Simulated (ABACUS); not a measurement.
Cu

```
CELL_PARAMETERS angstrom
2.55619 1.47582 -2.08712
0.00000 2.95164 2.08712
2.55619 -1.47582 2.08712
ATOMIC_POSITIONS crystal
Cu 0.00000 0.00000 0.00000
Cu 0.00000 0.50000 0.50000
Cu 0.50000 0.50000 0.00000
Cu 0.50000 0.00000 0.50000
```

Space group Fm-3m.

Theory: ABACUS Kohn-Sham DFT of a periodic cell, B86bPBE, PseudoDojo NC SR 0.4.1 PBE standard (ABACUS).

What can the converged electron localisation function tell about the bonding?

Answer. Cu–Cu (2.56 Å): the ELF is about 0.20 at the midpoint (no localised pair shows between them).

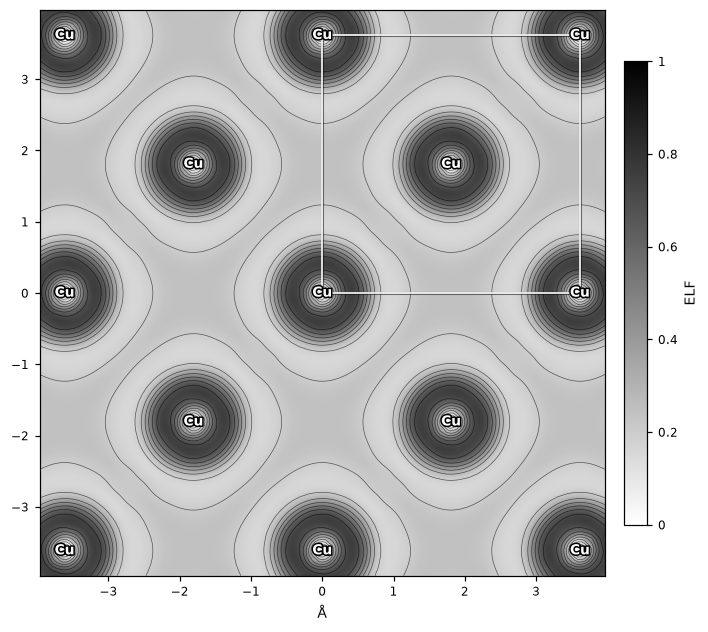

Computed electron localisation function on the (001) plane of the conventional cell. 

Core electrons are replaced by pseudopotentials, and the valence fields are smoothed inside the atomic spheres.

Time and hardware: the B86bPBE band structure behind this took 7.9 s of wall time on 4 MPI ranks of Intel Xeon Platinum 8488C (Sapphire Rapids). The host was shared with other jobs.
